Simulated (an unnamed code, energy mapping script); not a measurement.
## Spin model of GdS from collinear orders

Wanted: the magnetic order of GdS, its couplings and an estimate of its ordering temperature, by B3LYP.

Method: B3LYP; plane waves, collinear spin, no spin–orbit coupling, in the unnamed code.

### Step 1. The starting structure

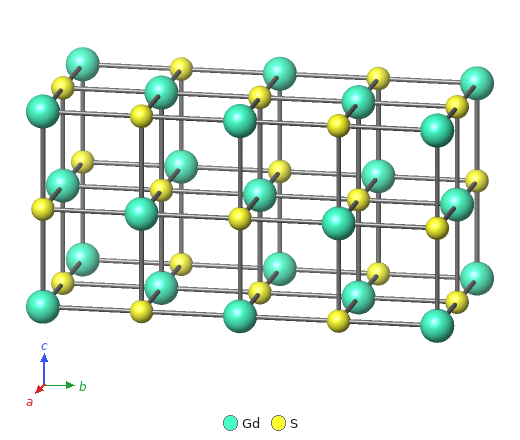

The starting structure, seen slightly off an axis (gadolinium teal, sulfur yellow). 1×2×1 cells are drawn. This picture shows the conventional cell, with its axes. Some periodic images of atoms are drawn too.

Structure file:

```cif
data_structure
_symmetry_space_group_name_H-M 'P 1'
_symmetry_Int_Tables_number 1
_cell_length_a 3.9536
_cell_length_b 3.9536
_cell_length_c 3.9536
_cell_angle_alpha 60.000
_cell_angle_beta 60.000
_cell_angle_gamma 60.000
_cell_volume 43.70
loop_
_atom_site_label
_atom_site_type_symbol
_atom_site_fract_x
_atom_site_fract_y
_atom_site_fract_z
_atom_site_occupancy
Gd1 Gd 0.00000 0.00000 0.00000 1
S2 S 0.50000 0.50000 0.50000 1
```

The cell comes from a database of computed structures, and need not be the one that the compound takes in experiment.

Exact exchange localises the open shell without a U to choose, and it is dear.

### Step 2. Order 1: parallel, cell A of 4 atoms

The parallel order is the zero of energy for this cell and mesh.

The input, input.yaml:

```yaml
crystal:
  lattice:
    - [0.0, -2.795598396, -2.795598396]
    - [-2.795598396, 0.0, -2.795598396]
    - [2.795598396, 2.795598396, -5.591196792]
  atoms:
    - { symbol: Gd, position: [0.5, 0.5, 0.5], spin: 7.0 }
    - { symbol: Gd, position: [0.0, 0.0, 0.0], spin: 7.0 }
    - { symbol: S, position: [0.75, 0.75, 0.75] }
    - { symbol: S, position: [0.25, 0.25, 0.25] }
magnetization:
  spin_polarized: true
kpoints:
  mp_grid: { grid: [7, 7, 7] }
hamiltonian:
  xc: b3lyp
scf:
  occupations: { method: fermi_dirac, width: 0.05 }
output:
  eigenvalues: true
```

Started as:

```bash
$ dft run input.yaml --threads 4 --pin off --max-ram 8192MiB --backend cpu --events-out ev --progress --plain --runs-dir out
```

Numbers of over 12 decimals in the logs are rounded to 6 here.

Output:

```text
Engine: dft, aarch64-unknown-linux-gnu
Pseudopotentials: kind: paw
Pseudopotential: Gd, paw, valence charge 18, recommended cutoff 420 eV (normal), Gd.paw
Pseudopotential: S, paw, valence charge 6, recommended cutoff 420 eV (normal), S.paw
Functional definition: B3LYP
  parameter a0 = 0.2
  parameter ax = 0.72
  parameter ac = 0.81
  exchange = (1 - a0 - ax)*slater_x + ax*b88_x + a0*exact_x
  correlation = (1 - ac)*vwn_rpa_c + ac*lyp_c
Crystal: 4 atoms, lattice volume = 87.395 Å³
Basis set: ecut = 420 eV, 1731 PW (Γ), exchange–correlation on 54×54×96 points (8 copies of the dense FFT grid, shifted against one another)
Bands: 38, of which v1, the nominal top of the filled ones, is band 24 counted from 1 (23 counted from 0)
Symmetry: 24 space group operations
Space group: Fm-3m (ITA 225), of the structure as read, at distance tolerance 4.4e-5 Å
Magnetic group: BNS 225.116 (UNI 1618), of the structure as read, at distance tolerance 4.4e-5 Å
k-points: 44 of 343
Non-local potential: Gd, projectors of the file, l = 0: 3, l = 1: 2, l = 2: 2, l = 3: 3
Non-local potential: S, projectors of the file, l = 0: 2, l = 1: 2, l = 2: 2
PAW form: soft (Blöchl's): semilocal exchange-correlation on the pseudo side does not see the compensation charge
PAW frozen core: Gd, regenerated for the run's functional, and the local potential with it (the file was generated under x = pbe(κ = 0.804, μ = 0.219515), c = pbe(β = 0.066725))
PAW frozen core: S, regenerated for the run's functional, and the local potential with it (the file was generated under x = pbe(κ = 0.804, μ = 0.219515), c = pbe(β = 0.066725))
PAW one-centre angular grid: Gd, 590 points (default); XC on 64 Gauss nodes
PAW one-centre angular grid: S, 110 points (default); XC on 64 Gauss nodes
Initial density: superposition of atomic densities (chi_scale 0.1, normalization cell, long waves kept (reshape's long-wave potential 0.00 eV rms))
Starting moments: Σ|m| = 14 μB on 2 of 4 sites
Initial wavefunctions: pseudopotential atomic-orbital guess
Functional: x = 0.1 slater + 0.9 b88, c = 0.19 vwn_rpa + 0.81 lyp, warm-up for x = 0.08 slater + 0.72 b88 + 0.2 exact, c = 0.19 vwn_rpa + 0.81 lyp
iter 1 solved again at ethr=2.04e-2 eV; its pass at ethr=1.00e-1 eV (dr2=9.78e0 eV) is discarded
SCF iter   1: F=—  HF=-20506.970988 eV  |F-HF|=—  |Δ(HF+E_count)|=         —  Δρ=2.14e-1 (↑2.14e-1 ↓1.39e-1)  dr2=9.72e0  dr2_m=2.42e1  M=12.217 μB ∫|m|=12.500 μB  β_m=0.81  ethr=2.04e-2  ⟨swp⟩=3.1  Hψ=14922  notcnv=0
Mixer restart at iter 1: flushing history
preconditioner: auto → Kerker (q_TF=auto, 2.469 Å⁻¹)  [metal: Δε(μ)=0.031 eV  Ē_g=11.128 eV  σ=0.050 eV  W_gap=0.16  n_scr=28 (ndim 8)  ℏωp=26.3 eV  f_vac=0.000  D(μ)=29.33/eV (n_scr^D=682)]
spin=Collinear: Kerker preconditioning applied to the charge; magnetization (m = ρ↑ − ρ↓) channel mixes plain (no charge-response kernel on spin).
iter 2 solved again at ethr=1.06e-3 eV; its pass at ethr=2.02e-2 eV (dr2=5.10e-1 eV) is discarded
SCF iter   2: F=—  HF=-20505.802586 eV  |F-HF|=—  |Δ(HF+E_count)|=    1.17e0  Δρ=1.13e-1 (↑7.77e-2 ↓1.13e-1)  dr2=6.15e-1  dr2_m=7.20e0  M=13.423 μB ∫|m|=13.618 μB  β_m=0.61  ethr=1.06e-3  ⟨swp⟩=4.8  Hψ=16140  notcnv=0  defer=14
Mixer restart at iter 2: flushing history
eigensolver tolerance schedule calibrated: the retry pair's looser diagonalisation under-reported the residual by θ = 0.17 (0.13/decade); ethr = c·dr2/N_el runs at the constant in force after the calibration composes with the one it found (an armed cap, an earlier calibration), c = 5.6e-2
SCF iter   3: F=—  HF=-20504.708270 eV  |F-HF|=—  |Δ(HF+E_count)|=    1.09e0  Δρ=3.73e-2 (↑3.25e-2 ↓3.73e-2)  dr2=2.95e-1  dr2_m=9.09e-1  M=13.100 μB ∫|m|=13.287 μB  β_m=1.00  ethr=7.21e-4  ⟨swp⟩=4.2  Hψ=9302  notcnv=0  defer=11
SCF iter   4: F=—  HF=-20506.507073 eV  |F-HF|=—  |Δ(HF+E_count)|=    1.80e0  Δρ=1.14e-2 (↑8.76e-3 ↓1.14e-2)  dr2=1.39e-1  dr2_m=3.39e-2  M=13.166 μB ∫|m|=13.364 μB  β_m=0.30  ethr=3.46e-4  ⟨swp⟩=3.1  Hψ=7483  notcnv=0  defer=11
Mixer restart at iter 4: flushing history
spin-set hold released at iteration 4 (site moments contracting): the magnetisation degrees of freedom join the quasi-Newton model from the next iteration; the mixer history was flushed
SCF iter   5: F=—  HF=-20508.695816 eV  |F-HF|=—  |Δ(HF+E_count)|=    2.19e0  Δρ=1.20e-2 (↑7.06e-3 ↓1.20e-2)  dr2=8.29e-2  dr2_m=4.22e-2  M=13.258 μB ∫|m|=13.454 μB  β_m=0.65  ethr=1.63e-4  ⟨swp⟩=3.8  Hψ=8329  notcnv=0  defer=12
[...]
SCF 1 converged in 15 iterations: F = -20510.911942 eV  dr2 = 1.31e-10
  greatest PAW one-centre occupation: 0.998 electrons in one spin orbital (limit 2), on the Gd atom at site 1 (counted from 0), in its partial waves of l = 0
Initial density: handed on by an earlier stage of this run
Starting moments: Σ|m| = 14 μB on 2 of 4 sites; this step starts from the density that it was given
Initial wavefunctions: those handed on with the density
Functional: x = 0.08 slater + 0.72 b88 + 0.2 exact, c = 0.19 vwn_rpa + 0.81 lyp
Frozen-core exchange: fock
[...]
preconditioner: auto → Kerker (q_TF=auto, 2.469 Å⁻¹)  [metal: Δε(μ)=0.011 eV  Ē_g=15.229 eV  σ=0.050 eV  W_gap=0.05  n_scr=28 (ndim 8)  ℏωp=26.3 eV  f_vac=0.000  D(μ)=1.40/eV (n_scr^D=2)]
[...]
SCF 4 converged in 5 iterations: F = -20514.806720 eV  dr2 = 4.81e-8
hybrid outer 3: dexx = +1.504e-3 eV, tail = 1.15e-3 eV, Δε = 1.57e-1 eV (about 7.53e-2 eV left of the loop's levels)
Frozen-core exchange: fock
[...]
preconditioner: auto → Kerker (q_TF=auto, 2.469 Å⁻¹)  [metal: Δε(μ)=0.086 eV  Ē_g=15.329 eV  σ=0.050 eV  W_gap=0.36  n_scr=28 (ndim 8)  ℏωp=26.3 eV  f_vac=0.000  D(μ)=0.45/eV (n_scr^D=0)]
spin=Collinear: Kerker preconditioning applied to the charge; magnetization (m = ρ↑ − ρ↓) channel mixes plain (no charge-response kernel on spin).
[...]
preconditioner: auto → none  [insulator: Δε(μ)=0.209 eV  Ē_g=15.337 eV  σ=0.050 eV  W_gap=0.59  n_scr=28 (ndim 8)  ℏωp=26.3 eV  f_vac=0.000  D(μ)=0.50/eV (n_scr^D=2)]
[...]
SCF 5 stopped early in 5 iterations: F = -20514.809650 eV  dr2 = 5.76e-5
hybrid outer 4: dexx = +2.588e-3 eV, tail = inf eV, Δε = 1.71e-1 eV (about 9.35e-2 eV left of the loop's levels)
Frozen-core exchange: fock
[...]
preconditioner: auto → Kerker (q_TF=auto, 2.469 Å⁻¹)  [metal: Δε(μ)=0.088 eV  Ē_g=15.332 eV  σ=0.050 eV  W_gap=0.39  n_scr=28 (ndim 8)  ℏωp=26.3 eV  f_vac=0.000  D(μ)=0.42/eV (n_scr^D=0)]
spin=Collinear: Kerker preconditioning applied to the charge; magnetization (m = ρ↑ − ρ↓) channel mixes plain (no charge-response kernel on spin).
[...]
Mixer restart at iter 5: flushing history
SCF iter   6: F=—  HF=-20514.809806 eV  |F-HF|=—  |Δ(HF+E_count)|=   6.42e-6  Δρ=1.05e-5 (↑1.05e-5 ↓2.70e-6)  dr2=7.45e-7  dr2_m=2.50e-8  M=14.150 μB ∫|m|=14.279 μB  β_m=0.80  ethr=3.01e-10  ⟨swp⟩=4.6  Hψ=7270  notcnv=0  defer=10
SCF iter   7: F=—  HF=-20514.809808 eV  |F-HF|=—  |Δ(HF+E_count)|=   1.82e-6  Δρ=7.69e-6 (↑7.69e-6 ↓1.45e-6)  dr2=3.38e-7  dr2_m=1.14e-8  M=14.150 μB ∫|m|=14.279 μB  β_m=0.90  ethr=1.34e-10  ⟨swp⟩=4.8  Hψ=7231  notcnv=0  defer=21
SCF iter   8: F=—  HF=-20514.809809 eV  |F-HF|=—  |Δ(HF+E_count)|=   1.03e-6  Δρ=2.29e-6 (↑2.29e-6 ↓1.43e-6)  dr2=4.52e-8  dr2_m=1.23e-9  M=14.150 μB ∫|m|=14.279 μB  β_m=0.95  ethr=8.83e-11  ⟨swp⟩=4.8  Hψ=9484  notcnv=0  defer=8
SCF iter   9: F=—  HF=-20514.809809 eV  |F-HF|=—  |Δ(HF+E_count)|=   9.68e-8  Δρ=1.40e-6 (↑1.40e-6 ↓7.20e-7)  dr2=2.94e-8  dr2_m=4.53e-10  M=14.149 μB ∫|m|=14.279 μB  β_m=0.98  ethr=1.27e-11  ⟨swp⟩=4.4  Hψ=9929  notcnv=0  defer=7
SCF iter  10: F=—  HF=-20514.809809 eV  |F-HF|=—  |Δ(HF+E_count)|=   9.40e-8  Δρ=1.06e-6 (↑1.06e-6 ↓5.07e-7)  dr2=1.83e-8  dr2_m=1.36e-10  M=14.149 μB ∫|m|=14.279 μB  β_m=0.99  ethr=5.16e-12  ⟨swp⟩=4.6  Hψ=9455  notcnv=0  defer=7
SCF iter  11: F=—  HF=-20514.809809 eV  |F-HF|=—  |Δ(HF+E_count)|=   1.06e-7  Δρ=6.33e-7 (↑6.33e-7 ↓4.34e-7)  dr2=5.88e-9  dr2_m=4.30e-11  M=14.149 μB ∫|m|=14.279 μB  β_m=0.99  ethr=2.44e-12  ⟨swp⟩=4.8  Hψ=9744  notcnv=0  defer=4
SCF iter  12: F=-20514.809810 eV  HF=-20514.809810 eV  |F-HF|=1.46e-11  |Δ(HF+E_count)|=   2.77e-8  Δρ=2.24e-7 (↑2.24e-7 ↓1.89e-7)  dr2=3.62e-10  dr2_m=1.36e-11  M=14.149 μB ∫|m|=14.279 μB  ethr=2.03e-12  ⟨swp⟩=4.5  Hψ=7420  notcnv=0  defer=18
SCF 6 converged in 12 iterations: F = -20514.809810 eV  dr2 = 3.62e-10
hybrid outer 5: dexx = +1.787e-4 eV, tail = inf eV, Δε = 9.72e-2 eV (about 4.26e-2 eV left of the loop's levels)
Frozen-core exchange: fock
SCF iter   1: F=—  HF=-20514.809810 eV  |F-HF|=—  |Δ(HF+E_count)|=         —  Δρ=8.82e-7 (↑8.82e-7 ↓2.75e-7)  dr2=5.87e-10  dr2_m=1.80e-10  M=14.149 μB ∫|m|=14.279 μB  β_m=0.30  ethr=1.38e-9  ⟨swp⟩=6.7  Hψ=7477  notcnv=0
preconditioner: auto → none  [insulator: Δε(μ)=0.160 eV  Ē_g=15.335 eV  σ=0.050 eV  W_gap=0.58  n_scr=28 (ndim 8)  ℏωp=26.3 eV  f_vac=0.000  D(μ)=0.36/eV (n_scr^D=0)]
SCF iter   2: F=-20514.809810 eV  HF=-20514.809810 eV  |F-HF|=2.91e-11  |Δ(HF+E_count)|=  6.88e-10  Δρ=7.01e-7 (↑7.01e-7 ↓2.41e-7)  dr2=2.23e-10  dr2_m=1.26e-10  M=14.149 μB ∫|m|=14.279 μB  ethr=1.06e-12 (applied; sched 1.00e-12)  ⟨swp⟩=5.0  Hψ=9346  notcnv=0
SCF 7 converged in 2 iterations: F = -20514.809810 eV  dr2 = 2.23e-10
hybrid outer 6: dexx = +3.023e-9 eV, tail = 2.65e-9 eV, Δε = 1.35e-4 eV (about 1.11e-4 eV left of the loop's levels)
this state was not tested for a lower state beside it, because the functional holds exact exchange (a hybrid, or Hartree-Fock), whose exchange loop this test does not read (fock_operator); the stability check (scf.self_checks: high) cannot read this state: a pseudopotential is PAW: the check reads norm-conserving sets alone
hybrid SCF converged: 6 outer / 38 inner (+15 warm-up), last move |dexx| = 3.02e-9 eV, tail = 2.65e-9 eV
Magnetization: 14.1492 μB (31.0746 up, 16.9254 down)
Absolute magnetization: 14.2788 μB (∫|ρ↑−ρ↓|, with the PAW one-centre terms)
Spin contamination: 0.0188 ħ² per cell (⟨S²⟩ above its minimum at these occupations)
Per-site moments (μB) at R_I (Å): [(7.000606, 1.15318433835), (7.000606, 1.153184), (-0.031178, 1.153184), (-0.031178, 1.15318433835)]
Free energy (F): -20514.809810 eV
Frozen-core exchange: fock
Harris-Foulkes:  -20514.809810 eV  (|F-HF|=2.91e-11)
Internal energy: -20514.805911 eV  (E = F + TS)
E sigma→0 (E₀):  -20514.807860 eV
Entropy (-TS):   -0.003899 eV (-0.975 meV/atom)
Fermi energy:    14.436116 eV
--- Per-component energies (eV) ---
  E_band       = -57.297854
  E_kinetic    = 1027.630298
  E_local      = -4297.601888  (includes V_loc(G=0)·N_el)
  E_nonlocal   = 629.763125
  E_hartree    = 1781.243395
  E_xc         = -542.969909
  E_vxc        = -556.561492  (∫ρ·V_xc dr)
  E_exx        = -127.536912  (= α·E_x^exact, valence–valence)
  E_paw        = -14129.238875  (= ΣΔE_a)
  E_vpaw       = -167.941136  (= ΣTr[D̂ρ^β])
  E_aug_tail   = 0.000004  (compensation charges beyond the density's cutoff)
  E_ewald      = -4857.057007
  E_core_change = 0.961857  (= ΣΔE_core)
  E_smearing   = -0.003899  (= −TS)
  E_closure    = 0.000000  (closes the sum)
  Σ components = -20514.809810   (vs F -20514.809810, Δ=0.00e0)
--- Band table (eV; the first three rows and the last of 88) ---
  k-point 0 ↑: bands = [... 20 lower, 5.7608, 5.7608, 5.7620, 5.7682, 6.1128, 7.9307, 7.9307, 10.2374, ... 10 higher]
  k-point 1 ↑: bands = [... 20 lower, 5.7575, 5.7575, 5.7606, 5.7620, 6.3307, 8.0128, 8.0128, 9.9118, ... 10 higher]
  k-point 2 ↑: bands = [... 20 lower, 5.7487, 5.7487, 5.7608, 5.7617, 6.8224, 8.2507, 8.2507, 9.1666, ... 10 higher]
  k-point 43 ↓: bands = [... 20 lower, 16.6124, 16.6510, 16.7282, 16.7328, 16.7740, 16.7782, 16.9017, 16.9025, ... 10 higher]
```

Elapsed: 3.7 min, on 4 threads of Arm Neoverse V1, shared host; peak memory 4.7 GiB.

In the SCF lines HF is the Harris–Foulkes energy and dr2 the Hartree energy of the density residual, in eV; the loop may stop once dr2 is under the threshold and the program's other checks hold. Hψ counts applications of the Hamiltonian.

Spin moment in the sphere by atom:

| atom | spin moment in the sphere (μB) |
| --- | --- |
| Gd1 | 7.00 |
| Gd2 | 7.00 |
| S3 | -0.03 |
| S4 | -0.03 |

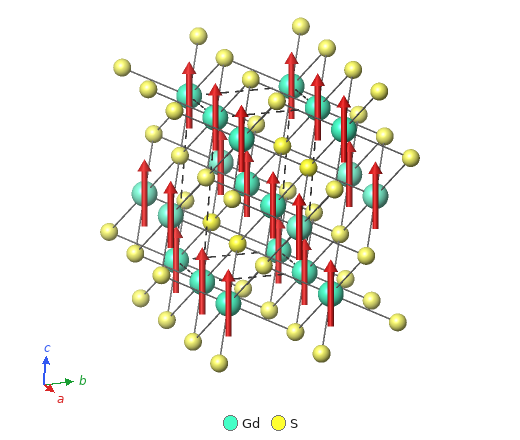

Spin moment in the sphere as arrows, the longest 7.00 μB. Up and down stand for the sign. Arrows give size and sign along the axis of quantisation, drawn up and down the page. 2×1×1 cells are drawn. Some periodic images of atoms are drawn too.

The run ends ferromagnetic.

### Step 3. Order 2: compensated +−, cell A of 4 atoms

This order reverses 6 of the 12 neighbours at 3.95 Å and 6 of the 6 neighbours at 5.59 Å, counted for an average magnetic atom.

input.yaml: that of step 2 with these lines changed.

```diff
@@ -7,3 +7,3 @@
     - { symbol: Gd, position: [0.5, 0.5, 0.5], spin: 7.0 }
-    - { symbol: Gd, position: [0.0, 0.0, 0.0], spin: 7.0 }
+    - { symbol: Gd, position: [0.0, 0.0, 0.0], spin: -7.0 }
     - { symbol: S, position: [0.75, 0.75, 0.75] }
```

Output:

```text
[...]
Crystal: 4 atoms, lattice volume = 87.395 Å³
Basis set: ecut = 420 eV, 1731 PW (Γ), exchange–correlation on 54×54×96 points (8 copies of the dense FFT grid, shifted against one another)
Bands: 38, of which v1, the nominal top of the filled ones, is band 24 counted from 1 (23 counted from 0)
Symmetry: 12 space group operations
[...]
k-points: 44 of 343
[...]
Starting moments: Σ|m| = 14 μB on 2 of 4 sites
Starting magnetic order: antiferromagnet; a translation exchanges its spin sublattices: spin-degenerate at every k-point
[...]
the translation (0.5, 0.5, 0.5) carries every atom to within crystal.symmetry.tolerance of an atom of its element with the starting moment reversed, but both spin channels are solved: under a hybrid functional one channel is solved only on norm-conserving pseudopotentials (hamiltonian.pseudopotentials.kind)
[...]
SCF iter  21: F=-20510.967757 eV  HF=-20510.967757 eV  |F-HF|=3.27e-11  |Δ(HF+E_count)|=  3.20e-10  Δρ=1.07e-7 (↑1.07e-7 ↓8.04e-8)  dr2=2.76e-11  dr2_m=5.23e-13  M=0.000 μB ∫|m|=13.960 μB  ethr=7.52e-12  ⟨swp⟩=2.7  Hψ=6036  notcnv=0
SCF 1 converged in 21 iterations: F = -20510.967757 eV  dr2 = 2.76e-11
[...]
Frozen-core exchange: fock
[...]
SCF 2 converged in 8 iterations: F = -20514.738304 eV  dr2 = 5.83e-8
[...]
hybrid outer 1: dexx = +1.244e-1 eV, tail = 1.56e-1 eV
Frozen-core exchange: fock
[...]
SCF 3 converged in 6 iterations: F = -20514.882016 eV  dr2 = 1.27e-8
[...]
Frozen-core exchange: fock
[...]
SCF 4 stopped early in 3 iterations: F = -20514.886975 eV  dr2 = 2.67e-5
[...]
Frozen-core exchange: fock
[...]
SCF 5 converged in 10 iterations: F = -20514.887093 eV  dr2 = 4.36e-8
[...]
Frozen-core exchange: fock
[...]
SCF 6 converged in 2 iterations: F = -20514.887089 eV  dr2 = 7.82e-9
[...]
Magnetization: -0.0001 μB (23.9999 up, 24.0001 down)
Absolute magnetization: 14.6323 μB (∫|ρ↑−ρ↓|, with the PAW one-centre terms)
[...]
Per-site moments (μB) at R_I (Å): [(7.070875, 1.15318433835), (-7.070914, 1.153184), (-6.274527705597352e-6, 1.153184), (-6.2745277047756445e-6, 1.15318433835)]
Free energy (F): -20514.887089 eV
Frozen-core exchange: fock
[...]
Internal energy: -20514.882415 eV  (E = F + TS)
E sigma→0 (E₀):  -20514.884752 eV
Entropy (-TS):   -0.004674 eV (-1.169 meV/atom)
Fermi energy:    14.386529 eV
[...]
--- Band table (eV; the first three rows and the last of 88) ---
  k-point 0 ↑: bands = [... 20 lower, 9.9834, 10.0039, 10.0039, 14.1089, 14.2788, 14.2788, 15.5792, 15.5792, ... 10 higher]
  k-point 1 ↑: bands = [... 20 lower, 9.7040, 9.8534, 9.8534, 14.1093, 14.5186, 14.5186, 15.7860, 15.7860, ... 10 higher]
  k-point 2 ↑: bands = [... 20 lower, 9.0377, 9.4884, 9.4884, 14.0992, 14.8267, 14.8267, 15.7796, 16.2564, ... 10 higher]
  k-point 43 ↓: bands = [... 20 lower, 8.2342, 8.4822, 8.5156, 14.0673, 14.4243, 16.5097, 16.6038, 16.7386, ... 10 higher]
```

It took 3.5 min on 4 threads; peak memory 4.7 GiB; 13 min of CPU time.

Spin moment in the sphere by atom:

| atom | spin moment in the sphere (μB) |
| --- | --- |
| Gd1 | 7.07 |
| Gd2 | -7.07 |
| S3 | 0.00 |
| S4 | 0.00 |

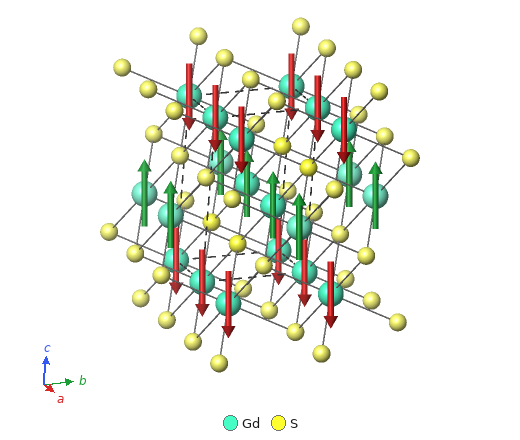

Spin moment in the sphere as arrows, the longest 7.07 μB. Up and down stand for the sign. Arrows give size and sign along the axis of quantisation, drawn up and down the page. The two directions have two colours. 2×1×1 cells are drawn. Some periodic images of atoms are drawn too.

The run ends antiferromagnetic, 38.45 meV a magnetic atom below the parallel order of its cell (energies taken at zero occupation width, not the printed F).

[end of part 1 of 2]

[Logs and program files are shortened in this print: banners, set-up blocks, solver, clock and traceback lines can be left out without a mark of their own.]

[Logs are printed without paths, hosts, clocks, repeated set-up lines and the standing remarks that a program may print on its own settings, such as how far it seeks lower states.]

[Hosts, paths, dates, database ids (printed as entryN), source tags and the programs' standing remarks are cut or masked in the printed files.]

[Where a cell is said to come from a database of computed structures, the database is the Materials Project.]
